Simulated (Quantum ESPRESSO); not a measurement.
**NbB2 (P6/mmm): zone-centre phonons**

Which modes does NbB2 (P6/mmm) have at the zone centre?

Main program and level: Quantum ESPRESSO 7.5; DFT LDA, scalar-relativistic, plane waves, PseudoDojo norm-conserving pseudopotentials.

The database entry behind the starting cell differs from later determinations by our own check (an axis about 1.2 % long against later determinations), so it need not match the best structure at ambient conditions.

### Step 1. The starting structure

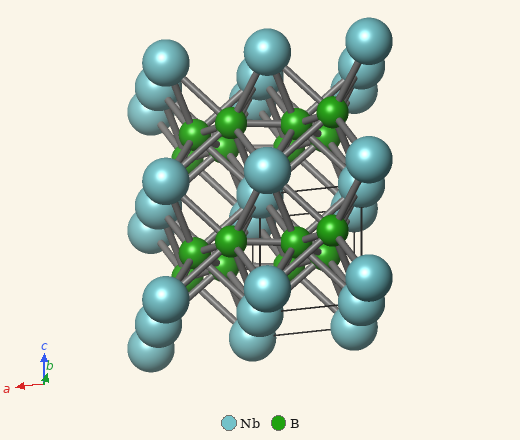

The starting structure, seen from a free direction (niobium teal, boron green). 2×2×2 cells are drawn. Some periodic images of atoms are drawn too.

### Step 2. A first look

Before anything dear is run, a loose run with smearing shows whether this is a metal and how far the cell is from rest.

The input, probe.in:

```
 &control
    calculation='scf',
    prefix='x',
    outdir='./tmp',
    pseudo_dir='./pseudo',
    tprnfor=.true.,
    tstress=.true.,
    verbosity='high',
 /
 &system
    ibrav=0,
    nat=3,
    ntyp=2,
    ecutwfc=82.0,
    occupations='smearing',
    smearing='gaussian',
    degauss=0.01,
 /
 &electrons
    conv_thr=1.0d-07,
    mixing_beta=0.7,
    electron_maxstep=100,
 /
ATOMIC_SPECIES
 Nb     92.9064  Nb.upf
 B      10.8100  B.upf
CELL_PARAMETERS angstrom
     3.086000000    0.000000000    0.000000000
    -1.543000000    2.672554396    0.000000000
     0.000000000    0.000000000    3.306000000
ATOMIC_POSITIONS crystal
 Nb     0.000000000   0.000000000   0.000000000
 B      0.333333333   0.666666667   0.500000000
 B      0.666666667   0.333333333   0.500000000
K_POINTS automatic
 6 6 6 0 0 0
```

On the command line:

```console
$ OMP_NUM_THREADS=1 mpirun -n 4 pw.x -nk 4 -in probe.in > probe.out
```

Output:

```text
[banners, grids, parts of the stress and lines that vanish by symmetry left out]
Program PWSCF v.7.5
     Message from routine setup:
     using ibrav=0 with symmetry is DISCOURAGED, use correct ibrav instead
[...]
kinetic-energy cutoff     =      82.0000  Ry
     charge density cutoff     =     328.0000  Ry
     scf convergence threshold =      1.0E-07
[...]
Exchange-correlation= SLA  PW   NOGX NOGC
                           (   1   4   0   0   0   0   0)
[...]
24 Sym. Ops., with inversion, found
[...]
(     0          1          0      )
                  (     0          0          1      )
[...]
(  0.0000000  1.0000000  0.0000000 )
                  (  0.0000000  0.0000000  1.0000000 )
[...]
(     0         -1          0      )
                  (     0          0          1      )
[...]
(    -1          0          0      )
                  (     0          0          1      )
[...]
( -0.8660254 -0.5000000  0.0000000 )
                  (  0.0000000  0.0000000  1.0000000 )
[...]
number of k points=    28  Gaussian smearing, width (Ry)=  0.0100
[...]
End of self-consistent calculation
[...]
the Fermi energy is    18.5647 ev
!    total energy              =    -136.69501834 Ry
[...]
convergence has been achieved in   8 iterations
[...]
atom    1 type  1   force =     0.00000000   -0.00000000    0.00000000
     atom    2 type  2   force =     0.00000000    0.00000000    0.00000000
     atom    3 type  2   force =     0.00000000    0.00000000    0.00000000
[...]
Total force =     0.000000     Total SCF correction =     0.000000
[...]
total   stress  (Ry/bohr**3)                   (kbar)     P=      -45.34
[...]
XML data file, charge density, pseudopotentials, collected wavefunctions

   JOB DONE.
```

Run time: 3.6 s. Hardware: 4 MPI ranks of Arm Neoverse V2, shared host; 14 s of CPU time.

This step gave:

- volume per atom: 9.089 Å³
- pressure: -4.533 GPa
- gap on the k-mesh: 0 eV

No gap opens on this mesh, so smearing is kept; the start stands at -4.5 GPa.

### Step 3. Relaxation

The relaxation runs at a cutoff a fifth above that of the response, since stress converges more slowly with the basis than frequencies do. Forces and stress are brought to rest with tight thresholds.

The input, relax.in:

```
 &control
    calculation='vc-relax',
    prefix='x',
    outdir='./tmp',
    pseudo_dir='./pseudo',
    tprnfor=.true.,
    tstress=.true.,
    forc_conv_thr=2.0d-05,
    etot_conv_thr=1.0d-07,
    nstep=40,
 /
 &system
    ibrav=0,
    nat=3,
    ntyp=2,
    ecutwfc=98,
    occupations='smearing',
    smearing='mv',
    degauss=0.02,
 /
 &electrons
    conv_thr=1.0d-11,
    mixing_beta=0.7,
    electron_maxstep=100,
 /
 &ions
 /
 &cell
    press_conv_thr=0.2,
 /
ATOMIC_SPECIES
 Nb     92.9064  Nb.upf
 B      10.8100  B.upf
CELL_PARAMETERS angstrom
     3.086000000    0.000000000    0.000000000
    -1.543000000    2.672554396    0.000000000
     0.000000000    0.000000000    3.306000000
ATOMIC_POSITIONS crystal
 Nb     0.000000000   0.000000000   0.000000000
 B      0.333333333   0.666666667   0.500000000
 B      0.666666667   0.333333333   0.500000000
K_POINTS automatic
 15 15 12 0 0 0
```

On the command line:

```console
$ OMP_NUM_THREADS=1 mpirun -n 4 pw.x -nk 4 -in relax.in > relax.out
```

Output:

```text
[banners, grids, parts of the stress and lines that vanish by symmetry left out]
[banner, memory and clock lines left out]
Program PWSCF v.7.5

[...]
kinetic-energy cutoff     =      98.0000  Ry
     charge density cutoff     =     392.0000  Ry
     scf convergence threshold =      1.0E-11
[...]
energy convergence thresh.=      1.0E-07
     force convergence thresh. =      2.0E-05
     press convergence thresh. =      2.0E-01
     Exchange-correlation= SLA  PW   NOGX NOGC
                           (   1   4   0   0   0   0   0)
[...]
24 Sym. Ops., with inversion, found
[...]
number of k points=   189  Marzari-Vanderbilt smearing, width (Ry)=  0.0200
[...]
End of self-consistent calculation
[...]
the Fermi energy is    18.6423 ev
!    total energy              =    -136.69586276 Ry
[...]
convergence has been achieved in  11 iterations
[...]
atom    1 type  1   force =     0.00000000    0.00000000    0.00000000
     atom    2 type  2   force =    -0.00000000   -0.00000000   -0.00000000
     atom    3 type  2   force =     0.00000000    0.00000000   -0.00000000
     Total force =     0.000000     Total SCF correction =     0.000000
[...]
total   stress  (Ry/bohr**3)                   (kbar)     P=      -47.15
[...]
number of bfgs steps    =   0
[...]
CELL_PARAMETERS (angstrom)
[...]
ATOMIC_POSITIONS (crystal)
Nb               0.0000000000        0.0000000000        0.0000000000
B                0.3333333330        0.6666666670        0.5000000000
B                0.6666666670        0.3333333330        0.5000000000
[...]
New effective cutoffs (rho, wfc):  398.37   99.85
[...]
End of self-consistent calculation
[...]
the Fermi energy is    19.1346 ev
!    total energy              =    -136.69620347 Ry
[...]
convergence has been achieved in   7 iterations
[...]
atom    1 type  1   force =     0.00000000    0.00000000   -0.00000000
     atom    2 type  2   force =    -0.00000000   -0.00000000    0.00000000
     atom    3 type  2   force =     0.00000000    0.00000000    0.00000000
     Total force =     0.000000     Total SCF correction =     0.000000
[...]
total   stress  (Ry/bohr**3)                   (kbar)     P=       27.08
[...]
number of bfgs steps    =   1
[...]
CELL_PARAMETERS (angstrom)
[...]
ATOMIC_POSITIONS (crystal)
Nb               0.0000000000        0.0000000000        0.0000000000
[...]
New effective cutoffs (rho, wfc):  396.56   99.46
[...]
End of self-consistent calculation
[...]
the Fermi energy is    18.9631 ev
!    total energy              =    -136.69635266 Ry
[...]
convergence has been achieved in   8 iterations
[...]
atom    1 type  1   force =     0.00000000    0.00000000    0.00000000
     atom    2 type  2   force =     0.00000000    0.00000000    0.00000000
     atom    3 type  2   force =    -0.00000000    0.00000000    0.00000000
     Total force =     0.000000     Total SCF correction =     0.000000
[...]
total   stress  (Ry/bohr**3)                   (kbar)     P=       -0.27
[...]
number of bfgs steps    =   2
[...]
CELL_PARAMETERS (angstrom)
[...]
ATOMIC_POSITIONS (crystal)
[...]
New effective cutoffs (rho, wfc):  396.94   99.61
[...]
End of self-consistent calculation
[...]
the Fermi energy is    18.9658 ev
!    total energy              =    -136.69635668 Ry
[...]
convergence has been achieved in   6 iterations
[...]
atom    1 type  1   force =     0.00000000    0.00000000    0.00000000
     atom    2 type  2   force =     0.00000000    0.00000000    0.00000000
     atom    3 type  2   force =    -0.00000000   -0.00000000    0.00000000
     Total force =     0.000000     Total SCF correction =     0.000000
[...]
total   stress  (Ry/bohr**3)                   (kbar)     P=       -0.29
[...]
number of bfgs steps    =   3
[...]
CELL_PARAMETERS (angstrom)
[...]
ATOMIC_POSITIONS (crystal)
[...]
New effective cutoffs (rho, wfc):  397.30   99.75
[...]
End of self-consistent calculation
[...]
the Fermi energy is    18.9703 ev
!    total energy              =    -136.69635785 Ry
[...]
convergence has been achieved in   6 iterations
[...]
atom    1 type  1   force =     0.00000000    0.00000000    0.00000000
     atom    2 type  2   force =     0.00000000   -0.00000000   -0.00000000
     atom    3 type  2   force =    -0.00000000    0.00000000    0.00000000
     Total force =     0.000000     Total SCF correction =     0.000000
[...]
total   stress  (Ry/bohr**3)                   (kbar)     P=       -0.00
[...]
number of bfgs steps    =   4
[...]
small trust_radius: resetting bfgs history
[...]
CELL_PARAMETERS (angstrom)
[...]
ATOMIC_POSITIONS (crystal)
[...]
New effective cutoffs (rho, wfc):  397.30   99.75
[...]
End of self-consistent calculation
[...]
the Fermi energy is    18.9703 ev
!    total energy              =    -136.69635785 Ry
[...]
convergence has been achieved in   3 iterations
[...]
atom    1 type  1   force =    -0.00000000    0.00000000    0.00000000
     atom    2 type  2   force =    -0.00000000   -0.00000000   -0.00000000
     atom    3 type  2   force =     0.00000000    0.00000000   -0.00000000
     Total force =     0.000000     Total SCF correction =     0.000000
[...]
total   stress  (Ry/bohr**3)                   (kbar)     P=        0.00
[...]
bfgs converged in   6 scf cycles and   5 bfgs steps
[...]
End of BFGS Geometry Optimization
     Final enthalpy           =    -136.6963578457 Ry
     File ./tmp/x.bfgs deleted, as requested
[...]
CELL_PARAMETERS (angstrom)
[...]
ATOMIC_POSITIONS (crystal)
[...]
B                0.3333333330        0.6666666670        0.5000000000
B                0.6666666670        0.3333333330        0.5000000000
[...]
Final scf calculation at the relaxed structure.
[...]
kinetic-energy cutoff     =      98.0000  Ry
     charge density cutoff     =     392.0000  Ry
     scf convergence threshold =      1.0E-13
[...]
press convergence thresh. =      2.0E-01
     Exchange-correlation= SLA  PW   NOGX NOGC
                           (   1   4   0   0   0   0   0)
[...]
24 Sym. Ops., with inversion, found
[...]
number of k points=   189  Marzari-Vanderbilt smearing, width (Ry)=  0.0200
[...]
c_bands:  1 eigenvalues not converged
     c_bands:  1 eigenvalues not converged
     c_bands:  1 eigenvalues not converged
     c_bands:  1 eigenvalues not converged
[...]
c_bands:  1 eigenvalues not converged
     c_bands:  1 eigenvalues not converged
[...]
End of self-consistent calculation
[...]
the Fermi energy is    18.9703 ev
!    total energy              =    -136.69635534 Ry
[...]
convergence has been achieved in  15 iterations
[...]
atom    1 type  1   force =    -0.00000000    0.00000000    0.00000000
     atom    2 type  2   force =    -0.00000000    0.00000000    0.00000000
     atom    3 type  2   force =     0.00000000   -0.00000000    0.00000000
     Total force =     0.000000     Total SCF correction =     0.000000
[...]
total   stress  (Ry/bohr**3)                   (kbar)     P=        0.01
[...]
XML data file, charge density, pseudopotentials, collected wavefunctions
```

Run time: 2.5 min. Hardware: 4 MPI ranks; 10 min of CPU time.

Step by step:

```
step  energy less that of the first step (eV)  largest force (eV/Å)  pressure (GPa)  volume (Å³)
   1                                   0.0000                0.0000           -4.71        27.27
   2                                  -0.0046                0.0000            2.71        26.62
   3                                  -0.0067                0.0000           -0.03        26.84
   4                                  -0.0067                0.0000           -0.03        26.84
   5                                  -0.0067                0.0000            0.00        26.84
   6                                  -0.0067                0.0000            0.00        26.84
   7                                  -0.0067                0.0000            0.00        26.84
```

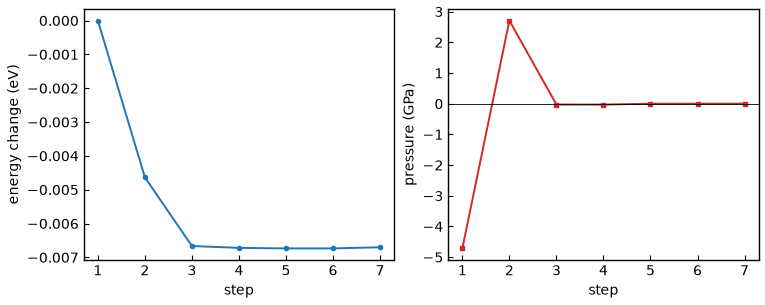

Energy and pressure along the relaxation.

| conventional cell, symmetrised | before | after | change |
| --- | --- | --- | --- |
| a (Å) | 3.086 | 3.075 | -0.3 % |
| b (Å) | 3.086 | 3.075 | -0.3 % |
| c (Å) | 3.306 | 3.277 | -0.9 % |
| volume (Å³/atom) | 9.09 | 8.95 | -1.6 % |

Final coordinates:

```
CELL_PARAMETERS angstrom
3.07529 0.00000 0.00000
-1.53764 2.66328 0.00000
0.00000 0.00000 3.27681
ATOMIC_POSITIONS crystal
Nb 0.00000 0.00000 0.00000
B 0.33333 0.66667 0.50000
B 0.66667 0.33333 0.50000
```

The last row of the table of steps is pw.x's closing run on a basis chosen anew for the final cell, so its energy can jump.

This step gave:

```
volume per atom : 8.946 Å³
pressure        : 0.001 GPa
```

The volume changes by -1.6 % from the cell with which this run began.

### Step 4. Ground state

Perturbation theory inherits every error of the wavefunctions, so the threshold is set near the limit of the arithmetic. Smearing stays on, as the first look found no gap above 0.3 eV.

The input, scf.in:

```
 &control
    calculation='scf',
    prefix='x',
    outdir='./tmp',
    pseudo_dir='./pseudo',
    tprnfor=.true.,
    tstress=.true.,
 /
 &system
    ibrav=0,
    nat=3,
    ntyp=2,
    ecutwfc=82.0,
    occupations='smearing',
    smearing='mv',
    degauss=0.02,
 /
 &electrons
    conv_thr=1.0d-12,
    mixing_beta=0.7,
    electron_maxstep=100,
 /
ATOMIC_SPECIES
 Nb     92.9064  Nb.upf
 B      10.8100  B.upf
CELL_PARAMETERS angstrom
     3.075286999    0.000000000    0.000000000
    -1.537643499    2.663276665    0.000000000
     0.000000000    0.000000000    3.276810180
ATOMIC_POSITIONS crystal
 Nb     0.000000000   0.000000000   0.000000000
 B      0.333333333   0.666666667   0.500000000
 B      0.666666667   0.333333333   0.500000000
K_POINTS automatic
 15 15 12 0 0 0
```

On the command line:

```console
$ OMP_NUM_THREADS=1 mpirun -n 4 pw.x -nk 4 -in scf.in > scf.out
```

Output:

```text
[banners, grids, parts of the stress and lines that vanish by symmetry left out]
[banner, memory and clock lines left out]
Program PWSCF v.7.5

[...]
kinetic-energy cutoff     =      82.0000  Ry
     charge density cutoff     =     328.0000  Ry
     scf convergence threshold =      1.0E-12
[...]
Exchange-correlation= SLA  PW   NOGX NOGC
                           (   1   4   0   0   0   0   0)
[...]
24 Sym. Ops., with inversion, found
[...]
number of k points=   189  Marzari-Vanderbilt smearing, width (Ry)=  0.0200
[...]
End of self-consistent calculation
[...]
the Fermi energy is    18.9703 ev
!    total energy              =    -136.69630733 Ry
[...]
convergence has been achieved in  13 iterations
[...]
atom    1 type  1   force =     0.00000000    0.00000000   -0.00000000
     atom    2 type  2   force =     0.00000000    0.00000000    0.00000000
     atom    3 type  2   force =    -0.00000000   -0.00000000    0.00000000
     Total force =     0.000000     Total SCF correction =     0.000000
[...]
total   stress  (Ry/bohr**3)                   (kbar)     P=       -0.49
[...]
XML data file, charge density, pseudopotentials, collected wavefunctions
```

Wall time 27 s (4 MPI ranks); 1.8 min of CPU time.

This step gave:

```
pressure : -0.04900 GPa
```

The cell stands at -0.049 GPa, close enough for phonons.

[end of part 1 of 2]

[Host names and launcher messages were left out of these logs when they were recorded.]

[Logs are printed without paths, hosts, clocks, repeated set-up lines and the standing remarks that a program may print on its own settings, such as how far it seeks lower states.]

[Hosts, paths, dates, database ids (printed as entryN), source tags and the programs' standing remarks are cut or masked in the printed files.]
